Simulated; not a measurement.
# Single-point calculation of GaP

System: GaP (2 atoms in the cell).
Method: DFT PBE, scalar-relativistic, plane waves, PAW, no spin polarisation.

The structure derives from an entry of the Crystallography Open Database. It belongs to a series of runs on one base structure; here: band edges of the strained film's bulk.

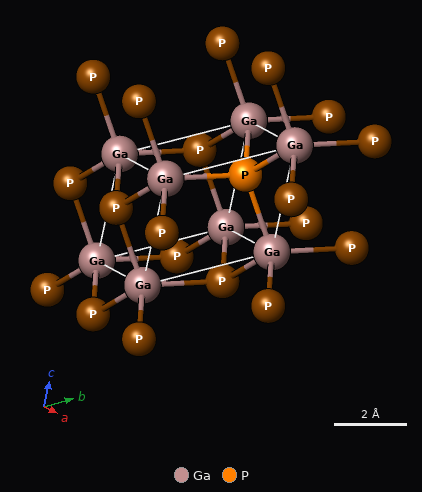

*The structure (ball-and-stick view of the reduced cell, seen slightly off an axis; neighbours outside the cell are drawn fainter). An atom can appear more than once, as a periodic image.*

Near neighbours in the periodic cell (some may lie outside the picture): Ga has 4 P at 2.37 to 2.38 Å; P has 4 Ga at 2.37 to 2.38 Å.

Input
```yaml
crystal:
  lattice:
    - [3.8488726847, 8.4e-09, 0.0003338888]
    - [-1.9244363351, 3.3332215251, -0.0003338888]
    - [1.9247158313, -1.1112352033, 3.1947483293]
  atoms:
    - { symbol: Ga, position: [-0.0007317141, 0.0007317141, 0.0021908481] }
    - { symbol: P, position: [0.7507317141, 0.2492682859, 0.7478091519] }
basis:
  ecutwfc: 420
kpoints:
  mp_grid: { grid: [9, 9, 8] }
  band_path: { path: [VBM, CBM], npoints: 2 }
hamiltonian:
  xc: pbe
scf:
  occupations: { method: gaussian, width: 0.02 }
output:
  forces: true
  stress: true
  eigenvalues: true
```

Run as:
```bash
dft run input.yaml --threads 1 --pin off --max-ram 2560MiB --backend cpu --events-out ev --progress --plain --runs-dir out
```

The program's output
```
Engine: dft, x86_64-unknown-linux-gnu
Pseudopotentials: kind: paw
Pseudopotential: Ga, paw, valence charge 13, recommended cutoff 420 eV (normal), Ga.paw
Pseudopotential: P, paw, valence charge 5, recommended cutoff 420 eV (normal), P.paw
Functional definition: PBE
  parameter kappa = 0.804
  parameter beta = 0.06672455060314922
  exchange = pbe_x(kappa = kappa, mu = beta*pi^2/3)
  correlation = pbe_c(beta = beta)
Crystal: 2 atoms, lattice volume = 40.983 Å³
Basis set: ecut = 420 eV, 813 PW (Γ), exchange–correlation on 54×54×54 points (8 copies of the dense FFT grid, shifted against one another)
Bands: 13, of which v1, the nominal top of the filled ones, is band 9 counted from 1 (8 counted from 0)
Symmetry: 2 space group operations
Space group: Cm (ITA 8), of the structure as read, at distance tolerance 3.4e-5 Å
k-points: 185 of 648 (time reversal used)
Non-local potential: Ga, projectors of the file, l = 0: 2, l = 1: 2, l = 2: 3, l = 3: 1
Non-local potential: P, projectors of the file, l = 0: 2, l = 1: 2, l = 2: 2
PAW form: soft (Blöchl's): semilocal exchange-correlation on the pseudo side does not see the compensation charge
PAW one-centre angular grid: Ga, 590 points (default); XC on 64 Gauss nodes
PAW one-centre angular grid: P, 110 points (default); XC on 64 Gauss nodes
Initial density: superposition of atomic densities (neutral atoms: chi_scale 0, normalization atom), corrected by the library's trained network
Initial wavefunctions: pseudopotential atomic-orbital guess
Functional: x = pbe(κ = 0.804, μ = 0.2195149727645171), c = pbe(β = 0.06672455060314922)
SCF iter   1: F=—  HF=-4539.553395 eV  |F-HF|=—  |Δ(HF+E_count)|=         —  Δρ=1.59e-3  dr2=1.43e-3  ethr=1.77e-3  ⟨swp⟩=6.6  Hψ=16487  notcnv=0
preconditioner: auto → none  [insulator: Δε(μ)=1.548 eV  Ē_g=15.458 eV  σ=0.020 eV  W_gap=1.00  n_scr=14 (ndim 8)  ℏωp=24.6 eV  f_vac=0.013  D(μ)=0.00/eV (n_scr^D=0)  ε∞_Penn≈3.5]
SCF iter   2: F=—  HF=-4539.552528 eV  |F-HF|=—  |Δ(HF+E_count)|=   8.67e-4  Δρ=1.25e-3  dr2=4.48e-4  ethr=7.94e-6  ⟨swp⟩=2.6  Hψ=6448  notcnv=0
SCF iter   3: F=—  HF=-4539.552344 eV  |F-HF|=—  |Δ(HF+E_count)|=   1.84e-4  Δρ=3.95e-4  dr2=5.33e-5  ethr=2.49e-6  ⟨swp⟩=2.0  Hψ=4715  notcnv=0
SCF iter   4: F=—  HF=-4539.552389 eV  |F-HF|=—  |Δ(HF+E_count)|=   4.49e-5  Δρ=1.11e-4  dr2=3.63e-6  ethr=2.96e-7  ⟨swp⟩=2.8  Hψ=4059  notcnv=0
SCF iter   5: F=—  HF=-4539.552391 eV  |F-HF|=—  |Δ(HF+E_count)|=   2.05e-6  Δρ=3.18e-5  dr2=3.94e-7  ethr=2.01e-8  ⟨swp⟩=2.0  Hψ=4064  notcnv=0
SCF iter   6: F=-4539.552392 eV  HF=-4539.552392 eV  |F-HF|=2.65e-8  |Δ(HF+E_count)|=   4.12e-7  Δρ=9.55e-6  dr2=2.33e-8  ethr=5.56e-10  ⟨swp⟩=7.0  Hψ=12770  notcnv=0
SCF 1 converged in 6 iterations: F = -4539.552392 eV  dr2 = 2.33e-8
  greatest PAW one-centre occupation: 0.994 electrons in one spin orbital (limit 2), on the Ga atom at site 0 (counted from 0), in its partial waves of l = 2
```

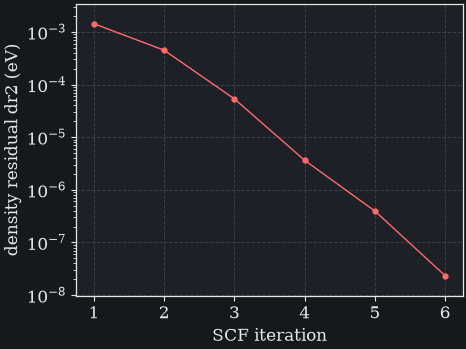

*Convergence of the self-consistent field: density residual dr2 against the SCF iteration.*

The residual falls at every step.

```
NSCF: frozen V_eff on 68 k-points
NSCF: frozen V_eff on 68 k-points
NSCF: frozen V_eff on 68 k-points
NSCF: frozen V_eff on 68 k-points
NSCF: frozen V_eff on 68 k-points
NSCF: frozen V_eff on 63 k-points
NSCF: frozen V_eff on 22 k-points
NSCF: frozen V_eff on 41 k-points
NSCF: frozen V_eff on 41 k-points
NSCF: frozen V_eff on 30 k-points
NSCF: frozen V_eff on 41 k-points
NSCF: frozen V_eff on 13 k-points
NSCF: frozen V_eff on 3 k-points
SCF converged after 6 iterations
Free energy (F): -4539.552392 eV
Harris-Foulkes:  -4539.552392 eV  (|F-HF|=2.65e-8)
Internal energy: -4539.552392 eV  (E = F + TS)
E sigma→0 (E₀):  -4539.552392 eV
Fermi energy:    7.752502 eV
--- Per-component energies (eV) ---
  E_band       = -60.485338
  E_kinetic    = 185.921490
  E_local      = -2208.708030  (includes V_loc(G=0)·N_el)
  E_nonlocal   = 458.826399
  E_hartree    = 1020.687342
  E_xc         = -130.587863
  E_vxc        = -118.775717  (∫ρ·V_xc dr)
  E_paw        = -2558.433386  (= ΣΔE_a)
  E_vpaw       = -419.117923  (= ΣTr[D̂ρ^β])
  E_aug_tail   = -0.000099  (compensation charges beyond the density's cutoff)
  E_ewald      = -1307.258245
  E_smearing   = -0.000000  (= −TS)
  E_closure    = 0.000000  (closes the sum)
  Σ components = -4539.552392   (vs F -4539.552392, Δ=0.00e0)
--- Forces (eV/Å), atoms counted from 1 ---
  atom   1  Ga    -0.00000449     0.00000259    -0.00005057
  atom   2  P      0.00000435    -0.00000251     0.00004748
  max |Σ_I F_I| component: 3.09e-6 eV/Å
--- Stress (GPa, compression-positive) ---
        2.178400       0.004355       0.000266
        0.004355       2.183429      -0.000154
        0.000266      -0.000154      -0.003180
  P = ⅓ Tr σ = 1.4529 GPa (14.529 kbar)
--- Band table (eV; the first three rows and the last of 185) ---
  k-point 0: bands = ["-7.5807", "-7.5806", "-7.5798", "-7.4846", "-7.4844", "-5.4696", "6.8453", "6.9724", "6.9726", "8.6425", "10.7106", "10.8826", "10.8840"]
  k-point 1: bands = ["-7.5921", "-7.5765", "-7.5763", "-7.4845", "-7.4844", "-5.2760", "5.2017", "6.7574", "6.7578", "9.4110", "11.2130", "11.2144", "11.2381"]
  k-point 2: bands = ["-7.6193", "-7.5673", "-7.5671", "-7.4834", "-7.4833", "-4.7286", "2.9936", "6.3471", "6.3477", "9.1832", "11.7091", "11.7098", "13.1321"]
  k-point 184: bands = ["-7.6896", "-7.5237", "-7.5210", "-7.5124", "-7.4659", "-2.5492", "0.2893", "3.7009", "4.4630", "8.8805", "9.5817", "16.3266", "16.4903"]
```

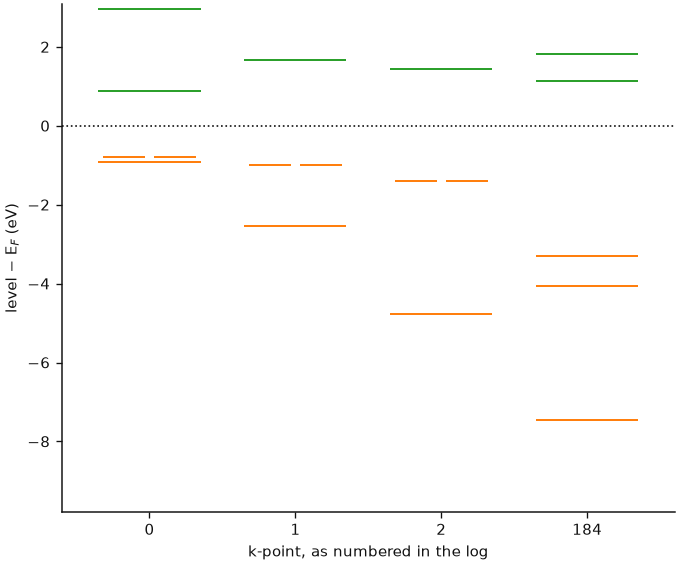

*Kohn–Sham levels near the Fermi level (dotted) at the few k-points that the log prints; levels within 0.02 eV of each other stand side by side.*

Among these points the highest filled and lowest empty levels are 1.67 eV apart; the gap on the full mesh, 1.56 eV, has an edge at a point that isn't printed.

Results in brief

| quantity | value |
| --- | --- |
| outcome | converged |
| space group (tolerance 0.01 Å) | R3m (160) |
| electrons treated | 18 |
| free energy | −4539.5524 eV |
| Fermi energy | 7.753 eV |
| gap on the k-point mesh | 1.56 eV |
| gap on the band path | 1.54 eV |
| pressure | 1.45 GPa |
| largest force (length of the vector) | under 0.001 eV/Å |
| hardware | 1 thread of Intel Xeon @ 2.50GHz (Skylake/Cascade Lake), 32 GiB of memory available, shared host |
| wall time | 22 s |
| peak memory | 0.45 GiB |
